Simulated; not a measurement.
**Where V_Al-H puts its levels in the gap of Al2O3 (R-3c)**

Wanted: the transition levels of a complex in Al2O3 (R-3c), from a cell of 80 host atoms with 1 Al taken out and 1 H put in.

Method: place-levels on PBEsol runs: charge-transition levels and formation energies with image-charge correction and potential alignment at the atomic sites; PAW set soft_1.

**What experiment says.**

“Multi-petahertz electron interference in Cr:Al2O3 solid-state material” (2018, pmc:5906618) quotes from earlier work for Al2O3, alpha (corundum) (high-purity reference sample): band gap (optical band gap of host from absorption) 8.7 eV [literature value quoted for a high-purity sample; optical absorption edge, temperature …].

### Step 1. Set-up

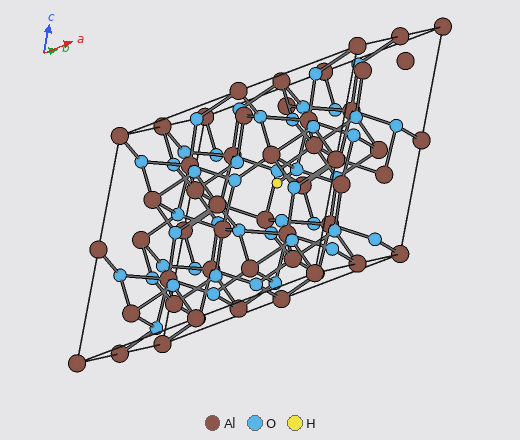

The cell as given, slightly off an axis (aluminium brown, oxygen blue, hydrogen yellow). Bonds to atoms that aren't drawn are left out. Some periodic images of atoms are drawn too.

The cell holds 80 atoms: 31 Al, 48 O and 1 H. Its edges and angles: a = 10.278 Å, b = 10.278 Å, c = 10.278 Å, α = 55.3°, β = 55.3°, γ = 55.3°. It derives from Al2O3 (space group R-3c). Nearest the centre at fractional (0.426, 0.426, 0.426): H80 at 0.87 Å, O48 at 1.86 Å, O19 at 1.86 Å, O25 at 1.86 Å, O46 at 1.97 Å, O24 at 1.97 Å, O17 at 1.97 Å, Al1 at 2.66 Å.

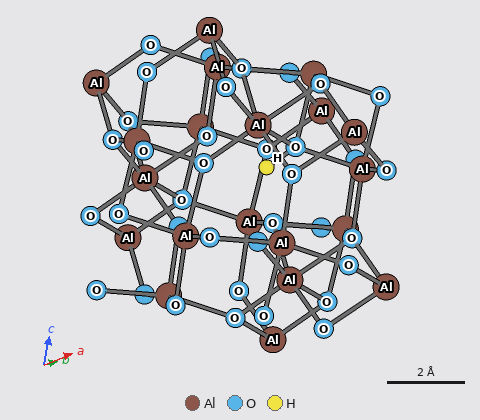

The atoms within 5 Å of the centre.

Known beforehand: the electronic dielectric constant, (3.29, 3.29, 3.26), and the static one, (9.66, 9.66, 11.75), from a response run on this crystal (DFPT, PBEsol) at that run's own cell.

The cell's shortest repeat is 9.5 Å.

### Step 2. The runs of each charge state

A transition level is the Fermi level at which two charge states cost the same, so each charge needs its own total energy, at its own relaxed structure.

Each atom starts 0.05 Å or so off its site in a random direction. Forces are taken at one point at (¼, ¼, ¼). The cell holds 2 electrons more than the neutral one, with a uniform background that keeps it neutral on the whole.

The sampling was tested on the host first: at the k-points planned (1x1x1 shifted 0.25 0.25 0.25) its energy lies 0.004 eV an atom from the dense-mesh value, under the bound of 0.02 eV set for this test; that bounds the host's error, not the defect's.

One of the inputs; charge, spin and start change from state to state.

The input, qm2.relax/input.yaml:

```yaml
crystal:
  lattice:
    - [4.77330533, 2.75586912, 8.67524507]
    - [-4.77330533, 2.75586912, 8.67524507]
    - [0.0, -5.51173823, 8.67524507]
  atoms:
    - { symbol: Al, position: [0.3239766, 0.3239766, 0.3239766] }
    - { symbol: Al, position: [0.0739766, 0.0739766, 0.0739766] }
[... 7 atom lines left out ...]
    - { symbol: Al, position: [0.3239766, 0.3239766, 0.8239766] }
[... 4 atom lines left out ...]
    - { symbol: O, position: [0.47208415, 0.125, 0.77791585] }
[... 1 atom line left out ...]
    - { symbol: O, position: [0.375, 0.22208415, 0.52791585] }
[... 1 atom line left out ...]
    - { symbol: O, position: [0.27791585, 0.47208415, 0.625] }
    - { symbol: Al, position: [0.3239766, 0.8239766, 0.3239766] }
[... 3 atom lines left out ...]
    - { symbol: O, position: [0.22208415, 0.52791585, 0.375] }
    - { symbol: O, position: [0.47208415, 0.625, 0.27791585] }
[... 2 atom lines left out ...]
    - { symbol: O, position: [0.125, 0.77791585, 0.47208415] }
[... 3 atom lines left out ...]
    - { symbol: Al, position: [0.0739766, 0.5739766, 0.5739766] }
[... 4 atom lines left out ...]
    - { symbol: O, position: [0.375, 0.72208415, 0.52791585] }
[... 2 atom lines left out ...]
    - { symbol: Al, position: [0.8239766, 0.3239766, 0.3239766] }
[... 5 atom lines left out ...]
    - { symbol: O, position: [0.52791585, 0.375, 0.22208415] }
[... 1 atom line left out ...]
    - { symbol: O, position: [0.625, 0.27791585, 0.47208415] }
    - { symbol: O, position: [0.77791585, 0.47208415, 0.125] }
[... 2 atom lines left out ...]
    - { symbol: Al, position: [0.5739766, 0.0739766, 0.5739766] }
[... 3 atom lines left out ...]
    - { symbol: O, position: [0.52791585, 0.375, 0.72208415] }
[... 5 atom lines left out ...]
    - { symbol: Al, position: [0.5739766, 0.5739766, 0.0739766] }
[... 1 atom line left out ...]
    - { symbol: O, position: [0.72208415, 0.52791585, 0.375] }
[... 15 atom lines left out ...]
    - { symbol: H, position: [0.518791, 0.357068, 0.447435] }
  host:
    repeats: [2, 2, 2]
    atoms:
      - { symbol: Al, position: [0.6479532, 0.6479532, 0.6479532] }
      - { symbol: Al, position: [0.8520468, 0.8520468, 0.8520468] }
      # ... 8 more atoms of the perfect host
total_charge: -2
basis:
  ecutwfc: 420
  xc_grid: 2
hamiltonian:
  xc: pbesol
  pseudopotentials: { kind: paw, paw: { folder: soft_1 }, xc_functional: pbe }
kpoints:
  mp_grid: { grid: [1, 1, 1], shift: [0.25, 0.25, 0.25] }
scf:
  occupations: { method: fixed }
  max_iter: 60
output:
  forces: true
  charged_corrections:
    epsilon: [3.29, 3.29, 3.26]
    static_epsilon: [9.66, 9.66, 11.75]
    defect_position: [0.426023, 0.426023, 0.426023]
relax:
  f_tol: 0.02
  max_steps: 80
  random_displacement: { amplitude: 0.05, seed: 6040 }
checkpoint:
  write: "../qm2.relax.run"
  compress: false
  write_wavefunctions: true
  write_every: 100000
```

Launch:

```sh
dft run input.yaml --threads 4 --pin off --max-ram 7536MiB --backend cpu --events-out ev --progress --plain --runs-dir out
```

Defect states can disperse in a cell of this size, so the energy is taken again at a 2×2×2 shifted mesh, on the relaxed structure.

The run of this state that the levels use, under PBEsol:

The input, qm2.point/input.yaml:

```yaml
crystal:
  checkpoint: "../qm2.relax.run"
  host: checkpoint
total_charge: -2
basis:
  ecutwfc: 420
  xc_grid: 2
hamiltonian:
  xc: pbesol
  pseudopotentials: { kind: paw, paw: { folder: soft_1 }, xc_functional: pbe }
kpoints:
  mp_grid: { grid: [2, 2, 2], shift: [0.5, 0.5, 0.5] }
scf:
  occupations: { method: fermi_dirac, width: 0.01 }
  max_iter: 60
output:
  forces: true
  eigenvalues: true
  charged_corrections:
    epsilon: [3.29, 3.29, 3.26]
    static_epsilon: [9.66, 9.66, 11.75]
    defect_position: [0.426023, 0.426023, 0.426023]
  eigenstates: { localisation: true }
  populations: true
checkpoint:
  read: "../qm2.relax.run"
  write: "../qm2.point.run"
  compress: false
  write_wavefunctions: false
  write_every: 100000
```

Relaxations under PBEsol at one point at (¼, ¼, ¼); times on 4 threads of Intel Xeon Platinum 8259CL at 2.50GHz (Skylake/Cascade Lake), shared host:

```tsv
charge	moment (μB)	occupations	outcome	steps	largest displacement against the far atoms (Å)	time
−2	0	fixed	converged	8	0.40	67 s
−2	2	fixed	converged	7	0.40	2.8 min
−1	1	fixed	converged	8	0.38	2.5 min
0	0	fixed	converged	7	0.38	69 s
0	2	fixed	converged	11	0.39	3.9 min
+1	1	fixed	converged	11	0.39	3.8 min
```

Single points under PBEsol at a 2×2×2 shifted mesh; times on 4 threads of Intel Xeon Platinum 8259CL at 2.50GHz (Skylake/Cascade Lake), shared host:

```tsv
charge	moment (μB)	occupations	outcome	time
−2	0	fermi-dirac	converged	59 s
−2	2	fermi-dirac	converged	2.4 min
−1	1	fermi-dirac	converged	3.3 min
0	0	fermi-dirac	converged	85 s
0	2	fermi-dirac	converged	3.5 min
+1	1	fermi-dirac	converged	2.8 min
```

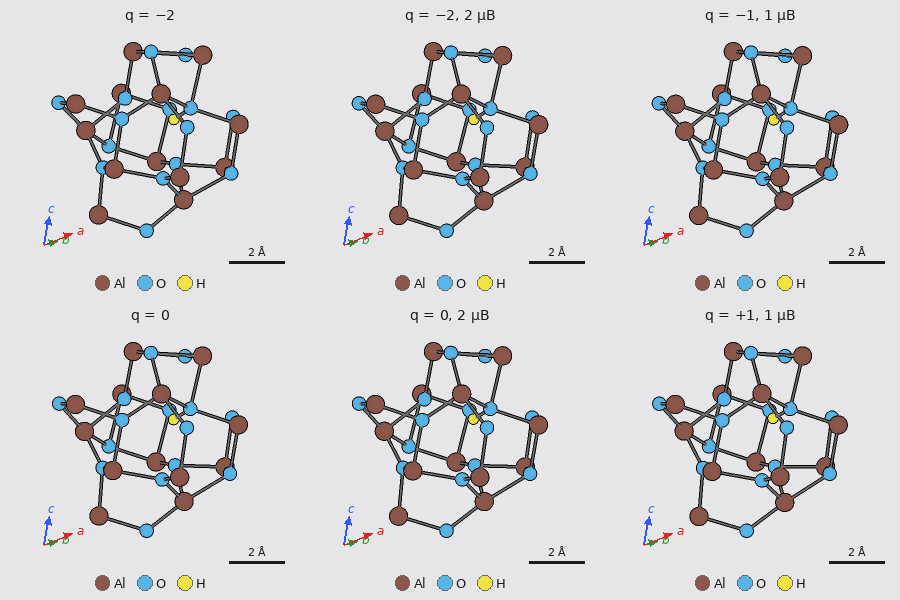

The structures near the centre after relaxation with PBEsol, by charge.

Distances (Å) from the ideal centre to the nearest atoms after relaxation with PBEsol:

```tsv
charge	moment (μB)	1.	2.	3.	4.	5.	6.
−2	0	H 1.02	O 1.87	O 1.96	O 1.97	O 2.11	O 2.12
−2	2	H 1.03	O 1.89	O 1.97	O 1.97	O 2.11	O 2.11
−1	1	H 1.03	O 1.89	O 1.97	O 1.98	O 2.11	O 2.11
0	0	H 1.03	O 1.88	O 1.98	O 1.99	O 2.10	O 2.12
0	2	H 1.03	O 1.88	O 1.97	O 1.98	O 2.11	O 2.12
+1	1	H 1.04	O 1.88	O 1.97	O 2.01	O 2.12	O 2.13
```

### Step 3. Levels against the band edges, PBEsol

A charged cell interacts with its images and the background, and its potential has another zero than the host's. place-levels removes the first by a point-charge model, screened by the static dielectric constant since the ions have relaxed around the charge, and the second by comparing potentials at atoms far from the defect.

The host is a run of the defect-free crystal in the same cutoffs, grids and k-points, so that basis and sampling errors cancel in part in the differences. The host is run in a cell of 10 atoms on a matching mesh. Its band edges are searched through the zone by a band path, so the gap is smaller than, or equal to, that on the mesh. Chemical potentials are energies per atom of Al (fcc) and H (H2 molecule), run with the same functional and cutoff.

The input, levels.point.yaml:

```yaml
host:
  run: host.point.run
states: [qm2.point.run, qm2_M2.point.run, qm1_M1.point.run, q0.point.run, q0_M2.point.run, qp1_M1.point.run]
geometry_from:
  qm2.point.run: qm2.relax.run
  qm2_M2.point.run: qm2_M2.relax.run
  qm1_M1.point.run: qm1_M1.relax.run
  q0.point.run: q0.relax.run
  q0_M2.point.run: q0_M2.relax.run
  qp1_M1.point.run: qp1_M1.relax.run
  host.point.run: host.relax.run
chemical_potentials:
  Al:
    energy: -524.554572
    dataset: <sha256 of the dataset>
  H:
    energy: -15.609228
    dataset: "<sha256 of the dataset>"
epsilon: [3.29, 3.29, 3.26]
static_epsilon: [9.66, 9.66, 11.75]
vertical:
  - { from: qm2.point.run, to: qm2.point_neutral.run }
  - { from: qm2_M2.point.run, to: qm2_M2.point_neutral.run }
  - { from: qm1_M1.point.run, to: qm1_M1.point_neutral.run }
  - { from: qp1_M1.point.run, to: qp1_M1.point_neutral.run }
```

Launch:

```sh
dft place-levels levels.point.yaml -- --threads 4 --pin off --max-ram 7536MiB
```

Numbers of over 12 decimals in the logs are rounded to 6 here.

The log of the run:

```text
[... repeated set-up lines and file paths are left out, and long positions are rounded to six places ...]
(+1/0) 0.014 eV beneath the valence edge, in the valence band
(0/-1) 0.558 eV above the valence edge, 5.480 eV under the conduction edge
(-1/-2) 1.167 eV above the valence edge, 4.872 eV under the conduction edge
formation energy of charge +1: +9.321 eV with the Fermi level at the valence edge
formation energy of charge 0: +9.307 eV with the Fermi level at the valence edge
formation energy of charge -1: +9.865 eV with the Fermi level at the valence edge
formation energy of charge -2: +11.032 eV with the Fermi level at the valence edge
vertical -2 to 0: no energy, since no alignment is typed
  the change from vertical[0].from (qm2.point.run) to vertical[0].to (qm2.point_neutral.run): by its potential at epsilon [3.29, 3.29, 3.26] it stands at 0.372 0.502 0.392, with an rms radius of about 3.9 Å (2.1 2.1 2.5 Å across the planes of the cell's [...]
vertical -2 to 0: no energy, since no alignment is typed
  the change from vertical[1].from (qm2_M2.point.run) to vertical[1].to (qm2_M2.point_neutral.run): by its potential at epsilon [3.29, 3.29, 3.26] it stands at 0.401 0.509 0.411, with an rms radius of about 5.1 Å (2.8 2.8 3.1 Å across the planes of the cell's [...]
vertical -1 to 0: no energy, since no alignment is typed
  the change from vertical[2].from (qm1_M1.point.run) to vertical[2].to (qm1_M1.point_neutral.run): by its potential at epsilon [3.29, 3.29, 3.26] it stands at 0.376 0.513 0.364, with an rms radius of about 4.1 Å (2.2 2.2 2.7 Å across the planes of the cell's [...]
vertical +1 to 0: no energy, since no alignment is typed
  the change from vertical[3].from (qp1_M1.point.run) to vertical[3].to (qp1_M1.point_neutral.run): by its potential at epsilon [3.29, 3.29, 3.26] it stands at 0.413 0.463 0.341, with an rms radius of about 3.4 Å (1.8 1.9 2.1 Å across the planes of the cell's [...]
  edges by pbesol, gap 6.038 eV; the host is sampled to repeats of 19.09 Å
  the defect's cells are sampled to repeats of 19.09 Å, like sampling
  charge +1: -43320.4020 eV with its correction of -0.105 eV, at epsilon [9.66, 9.66, 11.75], aligned at sites: -0.3335 eV, mean over 29 atomic sites at or beyond 4.77 Å from the defect at [0.4260, 0.4260, 0.4260], with +0.000000 for the charge's moments and [...]
  charge 0: +0.000 eV for its dipole among its images, +0.000 omitted
  states[4] (q0_M2.point.run): levels filled in part (TS 0.005 eV): its energy is of no whole electron's
  charge -1: -43304.8474 eV with its correction of +0.489 eV, at epsilon [9.66, 9.66, 11.75], aligned at sites: -0.2600 eV, mean over 29 atomic sites at or beyond 4.77 Å from the defect at [0.4260, 0.4260, 0.4260], with +0.000267 for the charge's moments and [...]
  states[2] (qm1_M1.point.run): levels filled in part (TS 0.005 eV): its energy is of no whole electron's
  charge -2: -43296.1755 eV with its correction of +1.382 eV, at epsilon [9.66, 9.66, 11.75], aligned at sites: -0.2333 eV, mean over 29 atomic sites at or beyond 4.77 Å from the defect at [0.4260, 0.4260, 0.4260], with +0.000000 for the charge's moments and [...]
  charge 0: states[3] (q0.point.run) stands 0.148 eV higher, with a moment of 0.00 μB against 2.00
  states[3] (q0.point.run): levels filled in part (TS 0.010 eV): its energy is of no whole electron's
  charge -2: states[1] (qm2_M2.point.run) stands 6.370 eV higher, with a moment of 2.00 μB against 0.00
  states[1] (qm2_M2.point.run): levels filled in part (TS 0.004 eV): its energy is of no whole electron's
  of states[5] (qp1_M1.point.run): it parts from the run at its places by a charge that spreads by about 2.1 Å along one vector (1.4 Å or more is wide), by its potential at epsilon [3.29, 3.29, 3.26], taken for that of held ions (one typed too small widens [...]
  of states[4] (q0_M2.point.run): its displacements don't fall off away from the defect: farther atoms stand 0.011 Å off the host's places. [...]
  of states[2] (qm1_M1.point.run): it parts from the run at its places by a charge that spreads by about 2.7 Å along one vector (1.4 Å or more is wide), by its potential at epsilon [3.29, 3.29, 3.26], taken for that of held ions (one typed too small widens [...]
  of states[0] (qm2.point.run): it parts from the run at its places by a charge that spreads by about 2.5 Å along one vector (1.4 Å or more is wide), by its potential at epsilon [3.29, 3.29, 3.26], taken for that of held ions (one typed too small widens it), [...]
  of states[3] (q0.point.run): its displacements don't fall off away from the defect: farther atoms stand 0.013 Å off the host's places. [...]
  of states[1] (qm2_M2.point.run): it parts from the run at its places by a charge that spreads by about 3.1 Å along one vector (1.4 Å or more is wide), by its potential at epsilon [3.29, 3.29, 3.26], taken for that of held ions (one typed too small widens [...]
  of vertical[0].from (qm2.point.run): its displacements don't fall off away from the defect: farther atoms stand 0.017 Å off the host's places. [...]
  vertical[0].to (qm2.point_neutral.run): levels filled in part (TS 0.017 eV): its energy is of no whole electron's
  of vertical[0].to (qm2.point_neutral.run): its displacements don't fall off away from the defect: farther atoms stand 0.017 Å off the host's places. [...]
  vertical[1].from (qm2_M2.point.run): levels filled in part (TS 0.004 eV): its energy is of no whole electron's
  of vertical[1].from (qm2_M2.point.run): its displacements don't fall off away from the defect: farther atoms stand 0.013 Å off the host's places. [...]
  vertical[1].to (qm2_M2.point_neutral.run): levels filled in part (TS 0.012 eV): its energy is of no whole electron's
  of vertical[1].to (qm2_M2.point_neutral.run): its displacements don't fall off away from the defect: farther atoms stand 0.013 Å off the host's places. [...]
  vertical[2].from (qm1_M1.point.run): levels filled in part (TS 0.005 eV): its energy is of no whole electron's
  of vertical[2].from (qm1_M1.point.run): its displacements don't fall off away from the defect: farther atoms stand 0.013 Å off the host's places. [...]
  vertical[2].to (qm1_M1.point_neutral.run): levels filled in part (TS 0.012 eV): its energy is of no whole electron's
  of vertical[2].to (qm1_M1.point_neutral.run): its displacements don't fall off away from the defect: farther atoms stand 0.013 Å off the host's places. [...]
  of vertical[3].from (qp1_M1.point.run): its displacements don't fall off away from the defect: farther atoms stand 0.013 Å off the host's places. [...]
  vertical[3].to (qp1_M1.point_neutral.run): levels filled in part (TS 0.011 eV): its energy is of no whole electron's
  of vertical[3].to (qp1_M1.point_neutral.run): its displacements don't fall off away from the defect: farther atoms stand 0.013 Å off the host's places. [...]
```

Run time: 1.1 s. Hardware: 4 threads of Intel Xeon Platinum 8259CL at 2.50GHz (Skylake/Cascade Lake), shared host.

(Continued in part 2 of 2.)

[Logs are printed without paths, hosts, clocks, repeated set-up lines and the standing remarks that a program may print on its own settings, such as how far it seeks lower states.]

[Hosts, paths, dates, database ids (printed as entryN), source tags and the programs' standing remarks are cut or masked in the printed files.]

[Where a table of states has a column of steps, it counts the stored structures, which are thinned; the runs took as many ionic steps or more.]

[A defect's name tells the site on which it was built; relaxed atoms can leave that site.]

[For some hosts the program warned that the k-mesh of the response run may be too coarse for force constants and the static dielectric constant; such warnings are not shown here.]
